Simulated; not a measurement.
# NaZrO2: from a guess to a relaxed structure, part 2 of 3

Aim: relax a trial structure of NaZrO2 and see where it ends.

DFT PBE, scalar-relativistic, plane waves, PAW. Earlier steps stand in the parts before.

## 3. Rough relaxation on the coarse mesh

input.yaml

```yaml
crystal:
  lattice:
    - [3.63343674, 0.0, 0.0]
    - [0.0, 3.63343674, 0.0]
    - [0.0, 0.0, 5.19299214]
  atoms:
    - { symbol: Na, position: [0.0, 0.0, 0.0] }
    - { symbol: Zr, position: [0.5, 0.5, 0.5] }
    - { symbol: O, position: [0.5, 0.0, 0.72573602] }
    - { symbol: O, position: [0.0, 0.5, 0.27426398] }
basis:
  ecutwfc: 420
kpoints:
  mp_grid: { grid: [6, 6, 4] }
hamiltonian:
  xc: pbe
scf:
  occupations: { method: gaussian, width: 0.1 }
  lower_state_search: "off"
output:
  forces: true
  stress: true
  eigenvalues: true
relax:
  adjacent_minimum: "off"
  f_tol: 0.04
  max_steps: 70
  cell: { stress_tol: 0.4 }
```

Run with:

```bash
dft run input.yaml --threads 1 --pin off --max-ram 2560MiB --backend cpu --events-out ev --progress --plain --runs-dir out
```

Output:

```text
Warning: RAYON_NUM_THREADS=1 ignored (pool sized by the plan → 1); use --threads N
Engine: dft, aarch64-unknown-linux-gnu
Pseudopotentials: kind: paw
Pseudopotential: Na, paw, valence charge 9, recommended cutoff 420 eV (normal), Na.paw
Pseudopotential: Zr, paw, valence charge 12, recommended cutoff 420 eV (normal), Zr.paw
Pseudopotential: O, paw, valence charge 6, recommended cutoff 420 eV (normal), O.paw
Functional definition: PBE
  parameter kappa = 0.804
  parameter beta = 0.06672455060314922
  exchange = pbe_x(kappa = kappa, mu = beta*pi^2/3)
  correlation = pbe_c(beta = beta)
Crystal: 4 atoms, lattice volume = 68.557 Å³
Basis set: ecut = 420 eV, 1329 PW (Γ), exchange–correlation on 50×50×72 points (8 copies of the dense FFT grid, shifted against one another)
Bands: 21, of which v1, the nominal top of the filled ones, is band 17 counted from 1 (16 counted from 0)
Symmetry: 8 space group operations
Space group: P-4m2 (ITA 115), of the structure as read, at distance tolerance 4.1e-5 Å
k-points: 30 of 144 (time reversal used)
Non-local potential: Na, projectors of the file, l = 0: 3, l = 1: 2, l = 2: 1
Non-local potential: Zr, projectors of the file, l = 0: 3, l = 1: 2, l = 2: 2, l = 3: 2
Non-local potential: O, projectors of the file, l = 0: 2, l = 1: 2, l = 2: 1
PAW form: soft (Blöchl's): semilocal exchange-correlation on the pseudo side does not see the compensation charge
PAW one-centre angular grid: Na, 110 points (default); XC on 64 Gauss nodes
PAW one-centre angular grid: Zr, 590 points (default); XC on 64 Gauss nodes
PAW one-centre angular grid: O, 110 points (default); XC on 64 Gauss nodes
Initial density: superposition of atomic densities (neutral atoms: chi_scale 0, normalization atom), corrected by the library's trained network
Initial wavefunctions: pseudopotential atomic-orbital guess
Functional: x = pbe(κ = 0.804, μ = 0.2195149727645171), c = pbe(β = 0.06672455060314922)
SCF iter   1: F=—  HF=-6808.756367 eV  |F-HF|=—  |Δ(HF+E_count)|=         —  Δρ=5.96e-3  dr2=3.61e-2  ethr=1.77e-3  ⟨swp⟩=4.6  Hψ=2491  notcnv=0
preconditioner: auto → LDOS  [metal: Δε(μ)=0.066 eV  Ē_g=6.440 eV  σ=0.100 eV  W_gap=0.36  n_scr=14 (ndim 8)  ℏωp=16.2 eV  f_vac=0.038  D(μ)=2.92/eV (n_scr^D=28)  β→1.0]
SCF iter   2: F=—  HF=-6808.748960 eV  |F-HF|=—  |Δ(HF+E_count)|=   7.41e-3  Δρ=2.43e-3  dr2=3.66e-3  ethr=1.09e-4  ⟨swp⟩=2.0  Hψ=1169  notcnv=0
SCF iter   3: F=—  HF=-6808.750989 eV  |F-HF|=—  |Δ(HF+E_count)|=   2.03e-3  Δρ=1.51e-3  dr2=1.83e-3  ethr=1.11e-5  ⟨swp⟩=2.0  Hψ=890  notcnv=0
SCF iter   4: F=—  HF=-6808.750800 eV  |F-HF|=—  |Δ(HF+E_count)|=   1.89e-4  Δρ=5.16e-4  dr2=3.33e-4  ethr=5.54e-6  ⟨swp⟩=2.0  Hψ=847  notcnv=0
SCF iter   5: F=—  HF=-6808.750903 eV  |F-HF|=—  |Δ(HF+E_count)|=   1.03e-4  Δρ=1.38e-4  dr2=1.28e-5  ethr=1.01e-6  ⟨swp⟩=2.0  Hψ=809  notcnv=0
SCF iter   6: F=—  HF=-6808.750812 eV  |F-HF|=—  |Δ(HF+E_count)|=   9.05e-5  Δρ=3.80e-5  dr2=1.21e-6  ethr=3.89e-8  ⟨swp⟩=2.6  Hψ=1108  notcnv=0
SCF iter   7: F=-6808.750813 eV  HF=-6808.750813 eV  |F-HF|=7.18e-9  |Δ(HF+E_count)|=   1.09e-6  Δρ=1.10e-5  dr2=5.92e-8  ethr=3.03e-10  ⟨swp⟩=3.4  Hψ=2783  notcnv=0
SCF 1 converged in 7 iterations: F = -6808.750813 eV  dr2 = 5.92e-8
relax step   1: F+E_penalty+E_count = -6808.75081315 eV  Δ(F+E_penalty+E_count) = +0.000e0 eV  max|allowed force component| = 2.025e0 eV/Å  Δτ_max = 0.0000 Å  P = -8.538 GPa  Ω = 68.557 Å³  (7 SCF iters, dr2 threshold 1.00e-7 eV, accepted)
Crystal: 4 atoms, lattice volume = 63.898 Å³
Basis set: ecut = 420 eV, 1253 PW (Γ), exchange–correlation on 50×50×72 points (8 copies of the dense FFT grid, shifted against one another)
Initial density: handed on by an earlier stage of this run
Initial wavefunctions: those handed on with the density
iter 1 solved again at ethr=2.17e-4 eV; its pass at ethr=3.10e-3 eV (dr2=7.16e-2 eV) is discarded
SCF iter   1: F=—  HF=-6809.190795 eV  |F-HF|=—  |Δ(HF+E_count)|=         —  Δρ=1.45e-2  dr2=7.13e-2  ethr=2.17e-4  ⟨swp⟩=1.0  Hψ=3315  notcnv=0
preconditioner: auto → LDOS  [metal: Δε(μ)=0.063 eV  Ē_g=7.405 eV  σ=0.100 eV  W_gap=0.33  n_scr=14 (ndim 8)  ℏωp=16.7 eV  f_vac=0.027  D(μ)=3.07/eV (n_scr^D=28)  β→1.0]
SCF iter   2: F=—  HF=-6809.181435 eV  |F-HF|=—  |Δ(HF+E_count)|=   9.36e-3  Δρ=3.81e-3  dr2=4.57e-3  ethr=2.16e-4  ⟨swp⟩=2.0  Hψ=1021  notcnv=0
preconditioner: auto → Kerker (q_TF=auto, 2.444 Å⁻¹)  [metal: Δε(μ)=0.062 eV  Ē_g=7.366 eV  σ=0.100 eV  W_gap=0.31  n_scr=14 (ndim 8)  ℏωp=16.7 eV  f_vac=0.004  D(μ)=3.03/eV (n_scr^D=28)  β→0.5]
SCF iter   3: F=—  HF=-6809.181478 eV  |F-HF|=—  |Δ(HF+E_count)|=   4.37e-5  Δρ=1.39e-3  dr2=1.48e-3  ethr=1.39e-5  ⟨swp⟩=2.0  Hψ=980  notcnv=0
SCF iter   4: F=—  HF=-6809.181644 eV  |F-HF|=—  |Δ(HF+E_count)|=   1.66e-4  Δρ=6.48e-4  dr2=3.26e-4  ethr=4.49e-6  ⟨swp⟩=2.0  Hψ=800  notcnv=0
SCF iter   5: F=—  HF=-6809.181719 eV  |F-HF|=—  |Δ(HF+E_count)|=   7.49e-5  Δρ=2.10e-4  dr2=4.92e-5  ethr=9.88e-7  ⟨swp⟩=2.3  Hψ=829  notcnv=0
SCF iter   6: F=—  HF=-6809.181728 eV  |F-HF|=—  |Δ(HF+E_count)|=   8.31e-6  Δρ=9.37e-5  dr2=5.76e-6  ethr=1.49e-7  ⟨swp⟩=2.0  Hψ=1133  notcnv=0
SCF iter   7: F=—  HF=-6809.181727 eV  |F-HF|=—  |Δ(HF+E_count)|=   1.24e-7  Δρ=2.85e-5  dr2=8.82e-7  ethr=1.75e-8  ⟨swp⟩=2.1  Hψ=1115  notcnv=0
SCF iter   8: F=-6809.181728 eV  HF=-6809.181728 eV  |F-HF|=1.57e-8  |Δ(HF+E_count)|=   1.99e-7  Δρ=8.10e-6  dr2=8.99e-8  ethr=1.21e-9  ⟨swp⟩=5.0  Hψ=2447  notcnv=0
SCF 2 converged in 8 iterations: F = -6809.181728 eV  dr2 = 8.99e-8
relax step   2: F+E_penalty+E_count = -6809.18172760 eV  Δ(F+E_penalty+E_count) = -4.309e-1 eV  max|allowed force component| = 2.990e-1 eV/Å  Δτ_max = 0.1456 Å  P = +3.827 GPa  Ω = 63.898 Å³  energy of the carried Pulay correction = +1.036e-2 eV  (8 SCF iters, dr2 threshold 4.00e-7 eV, accepted)
Crystal: 4 atoms, lattice volume = 67.602 Å³
Basis set: ecut = 420 eV, 1313 PW (Γ), exchange–correlation on 50×50×72 points (8 copies of the dense FFT grid, shifted against one another)
iter 1 solved again at ethr=8.24e-5 eV; its pass at ethr=3.10e-3 eV (dr2=2.72e-2 eV) is discarded
SCF iter   1: F=—  HF=-6809.275447 eV  |F-HF|=—  |Δ(HF+E_count)|=         —  Δρ=6.99e-3  dr2=2.71e-2  ethr=8.24e-5  ⟨swp⟩=1.0  Hψ=3393  notcnv=0
preconditioner: auto → LDOS  [metal: Δε(μ)=0.073 eV  Ē_g=7.200 eV  σ=0.100 eV  W_gap=0.37  n_scr=14 (ndim 8)  ℏωp=16.3 eV  f_vac=0.024  D(μ)=2.63/eV (n_scr^D=20)  β→1.0]
SCF iter   2: F=—  HF=-6809.272604 eV  |F-HF|=—  |Δ(HF+E_count)|=   2.84e-3  Δρ=2.67e-3  dr2=3.51e-3  ethr=8.20e-5  ⟨swp⟩=2.0  Hψ=1110  notcnv=0
preconditioner: auto → Kerker (q_TF=auto, 2.421 Å⁻¹)  [metal: Δε(μ)=0.051 eV  Ē_g=7.179 eV  σ=0.100 eV  W_gap=0.28  n_scr=14 (ndim 8)  ℏωp=16.3 eV  f_vac=0.007  D(μ)=2.84/eV (n_scr^D=28)  β→0.5]
SCF iter   3: F=—  HF=-6809.272600 eV  |F-HF|=—  |Δ(HF+E_count)|=   4.26e-6  Δρ=1.01e-3  dr2=1.25e-3  ethr=1.06e-5  ⟨swp⟩=2.0  Hψ=1109  notcnv=0
SCF iter   4: F=—  HF=-6809.273016 eV  |F-HF|=—  |Δ(HF+E_count)|=   4.16e-4  Δρ=9.91e-4  dr2=8.49e-4  ethr=3.80e-6  ⟨swp⟩=2.0  Hψ=829  notcnv=0
SCF iter   5: F=—  HF=-6809.273005 eV  |F-HF|=—  |Δ(HF+E_count)|=   1.14e-5  Δρ=2.74e-4  dr2=1.17e-4  ethr=2.57e-6  ⟨swp⟩=2.0  Hψ=811  notcnv=0
SCF iter   6: F=—  HF=-6809.273109 eV  |F-HF|=—  |Δ(HF+E_count)|=   1.04e-4  Δρ=1.38e-4  dr2=2.99e-5  ethr=3.54e-7  ⟨swp⟩=2.0  Hψ=955  notcnv=0
SCF iter   7: F=—  HF=-6809.273104 eV  |F-HF|=—  |Δ(HF+E_count)|=   5.05e-6  Δρ=3.96e-5  dr2=2.81e-6  ethr=9.06e-8  ⟨swp⟩=2.0  Hψ=827  notcnv=0
SCF iter   8: F=-6809.273104 eV  HF=-6809.273104 eV  |F-HF|=1.19e-7  |Δ(HF+E_count)|=   3.13e-8  Δρ=1.28e-5  dr2=1.37e-7  ethr=1.21e-9  ⟨swp⟩=3.0  Hψ=2346  notcnv=0
the search or the solves at the SCF's close seem to have found levels that the self-consistency loop had missed (the run counts 1). By its estimate they hold under 1e-12 electrons; where the run keeps them, the occupations were computed again with them
SCF 3 converged in 8 iterations: F = -6809.273104 eV  dr2 = 1.37e-7
relax step   3: F+E_penalty+E_count = -6809.27310381 eV  Δ(F+E_penalty+E_count) = -9.138e-2 eV  max|allowed force component| = 2.239e-1 eV/Å  Δτ_max = 0.0788 Å  P = +0.697 GPa  Ω = 67.602 Å³  energy of the carried Pulay correction = +2.066e-3 eV  (8 SCF iters, dr2 threshold 4.00e-7 eV, accepted)
[... from here on, the SCF cycles and remarks between the steps are left out ...]
relax step   4: F+E_penalty+E_count = -6809.29650745 eV  Δ(F+E_penalty+E_count) = -2.340e-2 eV  max|allowed force component| = 1.383e-1 eV/Å  Δτ_max = 0.0699 Å  P = +0.079 GPa  Ω = 69.794 Å³  energy of the carried Pulay correction = -2.634e-3 eV  (8 SCF iters, dr2 threshold 4.00e-7 eV, accepted)
relax step   5: F+E_penalty+E_count = -6809.32207082 eV  Δ(F+E_penalty+E_count) = -2.556e-2 eV  max|allowed force component| = 4.098e-2 eV/Å  Δτ_max = 0.1403 Å  P = -2.208 GPa  Ω = 73.384 Å³  energy of the carried Pulay correction = -1.002e-2 eV  (8 SCF iters, dr2 threshold 4.00e-7 eV, accepted)
relax step   6: F+E_penalty+E_count = -6809.34307492 eV  Δ(F+E_penalty+E_count) = -2.100e-2 eV  max|allowed force component| = 8.689e-2 eV/Å  Δτ_max = 0.0543 Å  P = -0.704 GPa  Ω = 71.169 Å³  energy of the carried Pulay correction = -5.505e-3 eV  (6 SCF iters, dr2 threshold 4.00e-7 eV, accepted)
relax step   7: F+E_penalty+E_count = -6809.36444720 eV  Δ(F+E_penalty+E_count) = -2.137e-2 eV  max|allowed force component| = 3.046e-2 eV/Å  Δτ_max = 0.0132 Å  P = -0.353 GPa  Ω = 70.025 Å³  energy of the carried Pulay correction = -3.120e-3 eV  (7 SCF iters, dr2 threshold 4.00e-7 eV, accepted)
relax step   8: F+E_penalty+E_count = -6809.39470263 eV  Δ(F+E_penalty+E_count) = -3.026e-2 eV  max|allowed force component| = 4.964e-2 eV/Å  Δτ_max = 0.0119 Å  P = -0.310 GPa  Ω = 67.991 Å³  energy of the carried Pulay correction = +1.222e-3 eV  (7 SCF iters, dr2 threshold 4.00e-7 eV, accepted)
relax step   9: F+E_penalty+E_count = -6809.42734136 eV  Δ(F+E_penalty+E_count) = -3.264e-2 eV  max|allowed force component| = 2.815e-2 eV/Å  Δτ_max = 0.0233 Å  P = -0.102 GPa  Ω = 65.776 Å³  energy of the carried Pulay correction = +6.097e-3 eV  (7 SCF iters, dr2 threshold 4.00e-7 eV, accepted)
relax step  10: F+E_penalty+E_count = -6809.46549139 eV  Δ(F+E_penalty+E_count) = -3.815e-2 eV  max|allowed force component| = 3.924e-2 eV/Å  Δτ_max = 0.0217 Å  P = -0.290 GPa  Ω = 63.488 Å³  energy of the carried Pulay correction = +1.131e-2 eV  (7 SCF iters, dr2 threshold 4.00e-7 eV, accepted)
relax step  11: F+E_penalty+E_count = -6809.50382283 eV  Δ(F+E_penalty+E_count) = -3.833e-2 eV  max|allowed force component| = 1.332e-2 eV/Å  Δτ_max = 0.0255 Å  P = +0.122 GPa  Ω = 60.825 Å³  energy of the carried Pulay correction = +1.760e-2 eV  (7 SCF iters, dr2 threshold 4.00e-7 eV, accepted)
relax step  12: F+E_penalty+E_count = -6809.51313479 eV  Δ(F+E_penalty+E_count) = -9.312e-3 eV  max|allowed force component| = 8.222e-2 eV/Å  Δτ_max = 0.0171 Å  P = -0.906 GPa  Ω = 58.505 Å³  energy of the carried Pulay correction = +2.330e-2 eV  (7 SCF iters, dr2 threshold 4.00e-7 eV, accepted)
relax step  13: F+E_penalty+E_count = -6809.51682016 eV  Δ(F+E_penalty+E_count) = -3.685e-3 eV  max|allowed force component| = 1.708e-2 eV/Å  Δτ_max = 0.0029 Å  P = +0.539 GPa  Ω = 59.270 Å³  energy of the carried Pulay correction = +2.140e-2 eV  (6 SCF iters, dr2 threshold 4.00e-7 eV, accepted)
relax step  14: F+E_penalty+E_count = -6809.51647054 eV  Δ(F+E_penalty+E_count) = +3.496e-4 eV  max|allowed force component| = 5.653e-3 eV/Å  Δτ_max = 0.0058 Å  P = -0.400 GPa  Ω = 59.580 Å³  energy of the carried Pulay correction = +2.064e-2 eV  (5 SCF iters, dr2 threshold 4.00e-7 eV, accepted)
relax step  15: F+E_penalty+E_count = -6809.51783195 eV  Δ(F+E_penalty+E_count) = -1.361e-3 eV  max|allowed force component| = 1.359e-3 eV/Å  Δτ_max = 0.0006 Å  P = +0.017 GPa  Ω = 59.164 Å³  energy of the carried Pulay correction = +2.166e-2 eV  (5 SCF iters, dr2 threshold 4.00e-7 eV, accepted)
relax step  16: F+E_penalty+E_count = -6809.57118791 eV  Δ(F+E_penalty+E_count) = -5.336e-2 eV  max|allowed force component| = 1.058e-2 eV/Å  Δτ_max = 0.0000 Å  P = +1.093 GPa  Ω = 59.164 Å³  stress off target by 1.75e0 GPa  SCF on the basis re-selected at this cell (its energy is not comparable with the rows above)  (7 SCF iters)
relax step  17: F+E_penalty+E_count = -6809.57775382 eV  Δ(F+E_penalty+E_count) = -6.566e-3 eV  max|allowed force component| = 4.464e-3 eV/Å  Δτ_max = 0.0259 Å  P = +0.197 GPa  Ω = 59.004 Å³  energy of the carried Pulay correction = +3.776e-4 eV  (6 SCF iters, dr2 threshold 4.00e-7 eV, accepted)
iter 1 solved again at ethr=9.94e-8 eV; its pass at ethr=3.10e-3 eV (dr2=3.28e-5 eV) is discarded
SCF iter   1: F=—  HF=-6809.577518 eV  |F-HF|=—  |Δ(HF+E_count)|=         —  Δρ=1.90e-4  dr2=1.07e-6  ethr=9.94e-8  ⟨swp⟩=3.0  Hψ=4282  notcnv=0
preconditioner: auto → Kerker (q_TF=auto, 2.476 Å⁻¹)  [metal: Δε(μ)=0.027 eV  Ē_g=10.507 eV  σ=0.100 eV  W_gap=0.15  n_scr=18 (ndim 8)  ℏωp=19.9 eV  f_vac=0.006  D(μ)=3.24/eV (n_scr^D=30)]
SCF iter   2: F=—  HF=-6809.577763 eV  |F-HF|=—  |Δ(HF+E_count)|=   2.45e-4  Δρ=9.77e-5  dr2=2.97e-7  ethr=3.23e-9  ⟨swp⟩=2.0  Hψ=1104  notcnv=0
SCF iter   3: F=—  HF=-6809.577825 eV  |F-HF|=—  |Δ(HF+E_count)|=   6.16e-5  Δρ=3.26e-6  dr2=7.66e-9  ethr=8.99e-10  ⟨swp⟩=2.0  Hψ=911  notcnv=0
SCF iter   4: F=—  HF=-6809.577825 eV  |F-HF|=—  |Δ(HF+E_count)|=   7.11e-9  Δρ=1.69e-6  dr2=3.18e-9  ethr=7.76e-12  ⟨swp⟩=4.4  Hψ=2354  notcnv=0
SCF iter   5: F=-6809.577825 eV  HF=-6809.577825 eV  |F-HF|=7.64e-10  |Δ(HF+E_count)|=   2.23e-9  Δρ=1.67e-6  dr2=1.45e-9  ethr=7.76e-12  ⟨swp⟩=4.1  Hψ=1956  notcnv=0
SCF 18 converged in 5 iterations: F = -6809.577825 eV  dr2 = 1.45e-9
relax step  18: F+E_penalty+E_count = -6809.57782456 eV  Δ(F+E_penalty+E_count) = -7.074e-5 eV  max|allowed force component| = 4.819e-3 eV/Å  Δτ_max = 0.0000 Å  P = +0.190 GPa  Ω = 59.004 Å³  stress off target by 3.02e-1 GPa  SCF on the basis re-selected at this cell (its energy is not comparable with the rows above)  (5 SCF iters)
basis re-selected at this cell: Δ(F+E_penalty+E_count) = -7.074e-5 eV, ΔP = -0.007 GPa vs the last step (what re-selecting the basis moved, of the pressure what is left beyond the Pulay correction that the steps carried, after the strain that the cell walked since its last selection, with what the two solves' SCF thresholds leave and, on support functions, any second-order correction that the steps lacked; it is no measure of the basis error at this ecutwfc). This SCF's stress stands 3.02e-1 GPa from its target on what of the cell is left free (relax.cell.stress_tol is 4.00e-1 GPa) and its largest allowed force component is 4.82e-3 eV/Å (relax.f_tol is 4.00e-2 eV/Å): within both
SCF converged after 5 iterations
Free energy (F): -6809.577825 eV
Harris-Foulkes:  -6809.577825 eV  (|F-HF|=7.64e-10)
Internal energy: -6809.561612 eV  (E = F + TS)
E sigma→0 (E₀):  -6809.569718 eV
Entropy (-TS):   -0.016213 eV (-4.053 meV/atom)
Fermi energy:    9.323647 eV
--- Per-component energies (eV) ---
  E_band       = -343.334704
  E_kinetic    = 805.541279
  E_local      = -2620.892668  (includes V_loc(G=0)·N_el)
  E_nonlocal   = 288.543353
  E_hartree    = 902.262742
  E_xc         = -349.705734
  E_vxc        = -431.152267  (∫ρ·V_xc dr)
  E_paw        = -3532.122539  (= ΣΔE_a)
  E_vpaw       = -189.903896  (= ΣTr[D̂ρ^β])
  E_aug_tail   = 0.004842  (compensation charges beyond the density's cutoff)
  E_ewald      = -2303.192887
  E_smearing   = -0.016213  (= −TS)
  E_closure    = 0.000000  (closes the sum)
  Σ components = -6809.577825   (vs F -6809.577825, Δ=0.00e0)
--- Forces (eV/Å), atoms counted from 1 ---
  atom   1  Na    -0.00000000    -0.00000000     0.00000000
  atom   2  Zr    -0.00000000    -0.00000000     0.00000000
  atom   3  O      0.00000000     0.00000000    -0.00481906
  atom   4  O      0.00000000     0.00000000     0.00481906
  max |Σ_I F_I| component: 3.99e-17 eV/Å
--- Stress (GPa, compression-positive) ---
        0.302357       0.000000      -0.000000
        0.000000       0.302357       0.000000
       -0.000000       0.000000      -0.036175
  P = ⅓ Tr σ = 0.1895 GPa (1.895 kbar)
--- Band table (eV; the first three rows and the last of 30) ---
  k-point 0: bands = ["-43.0106", "-40.4688", "-18.6500", "-18.6500", "-18.4310", "-14.9372", "-14.9372", "-14.9269", "-9.9634", "-9.6567", "4.6129", "4.9214", "4.9214", "5.1273", "5.3464", "5.3464", "8.0366", "10.4183", "12.2926", "12.2926", "12.5358"]
  k-point 1: bands = ["-43.0101", "-40.4646", "-18.6427", "-18.6427", "-18.5026", "-14.9485", "-14.9366", "-14.9366", "-9.8861", "-9.6405", "4.0340", "4.8875", "4.8875", "4.9478", "5.3090", "5.3090", "9.4003", "10.5247", "11.7461", "11.7461", "13.2454"]
  k-point 2: bands = ["-43.0096", "-40.4603", "-18.6353", "-18.6353", "-18.5731", "-14.9697", "-14.9359", "-14.9359", "-9.8021", "-9.6306", "3.6050", "4.6948", "4.8400", "4.8400", "5.2833", "5.2833", "10.6365", "11.3456", "11.3456", "12.6297", "12.8223"]
  k-point 29: bands = ["-43.0090", "-40.4497", "-18.9401", "-18.9401", "-18.5330", "-14.9543", "-14.9543", "-14.9494", "-8.6482", "-8.6482", "2.8548", "3.0844", "3.3627", "4.1395", "4.1395", "6.0824", "11.5044", "11.5044", "11.8478", "12.7974", "13.6917"]
--- Relaxed structure (16 steps of the walk, 16 accepted, 2 SCFs on fresh bases) ---
  F+E_penalty+E_count = -6809.57782456 eV   max|allowed force component| = 4.819e-3 eV/Å   (the final SCF, on the basis selected at the relaxed cell)
  cell:  # Å, volume = 59.0038 Å³
    - [4.020906765718428, 3.419561829325204e-34, -1.643526904219426e-32]
    - [3.419561829325204e-34, 4.020906765718428, 0.0]
    - [-2.348966806420858e-32, 0.0, 3.649487815682696]
  atoms:
    - { symbol: Na, position: [-2.7049490470697208e-33, 5.1863514901868674e-86, -1.0439089288564803e-19] }
    - { symbol: Zr, position: [0.5, 0.5, 0.5] }
    - { symbol: O, position: [0.5, -3.1014567727774476e-67, 0.6242612795701835] }
    - { symbol: O, position: [-1.3731798897861596e-33, 0.5, 0.3757387204298164] }
```

It took 92 s on 1 thread of Arm Neoverse V2, shared host; peak memory 0.36 GiB.

Relaxation path:

```csv
step,E - E(step 1) (eV/cell),largest force component (eV/Å),pressure (GPa),volume (Å³)
1,0.0000,2.0248,-8.54,68.56
2,-0.4309,0.2990,3.83,63.90
3,-0.5223,0.2239,0.70,67.60
4,-0.5457,0.1383,0.08,69.79
5,-0.5713,0.0410,-2.21,73.38
6,-0.5923,0.0869,-0.70,71.17
7,-0.6136,0.0305,-0.35,70.03
8,-0.6439,0.0496,-0.31,67.99
9,-0.6765,0.0281,-0.10,65.78
10,-0.7147,0.0392,-0.29,63.49
11,-0.7530,0.0133,0.12,60.82
12,-0.7623,0.0822,-0.91,58.51
13,-0.7660,0.0171,0.54,59.27
14,-0.7657,0.0057,-0.40,59.58
15,-0.7670,0.0014,0.02,59.16
16,-0.8204,0.0106,1.09,59.16
17,-0.8269,0.0045,0.20,59.00
18,-0.8270,0.0048,0.19,59.00
```

Step 1 is the start. Steps 16, 18 each repeat the geometry before them on a plane-wave basis chosen anew, so the energy can jump there without any move.

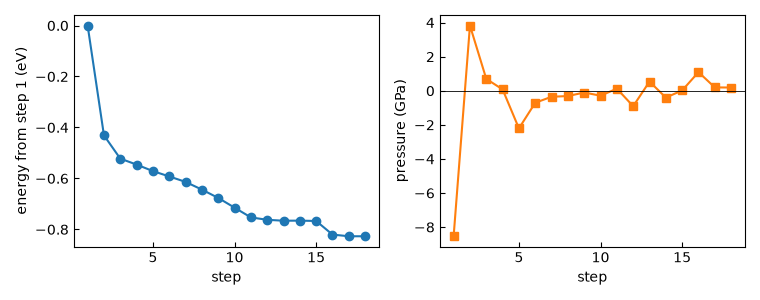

Energy and pressure along the relaxation.

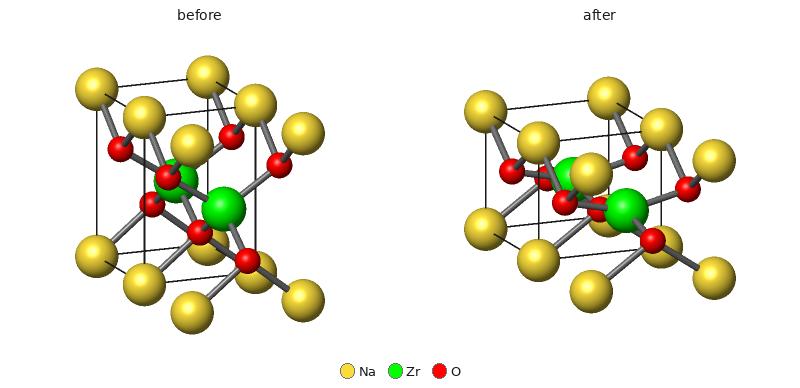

Before and after, at one scale.

|  | before | after | change |
| --- | --- | --- | --- |
| a (Å) | 3.633 | 4.021 | +10.7 % |
| b (Å) | 3.633 | 4.021 | +10.7 % |
| c (Å) | 5.193 | 3.649 | -29.7 % |
| volume (Å³/atom) | 17.14 | 14.75 | -13.9 % |
| shortest distance (Å) | 2.162 | 2.061 | -4.7 % |
| space group (0.01 Å) | P-4m2 | P-4m2 | same |

Forces and stress were held to the start's 8 operations: a distortion of lower symmetry was not tested.

(Continued in part 3 of 3.)
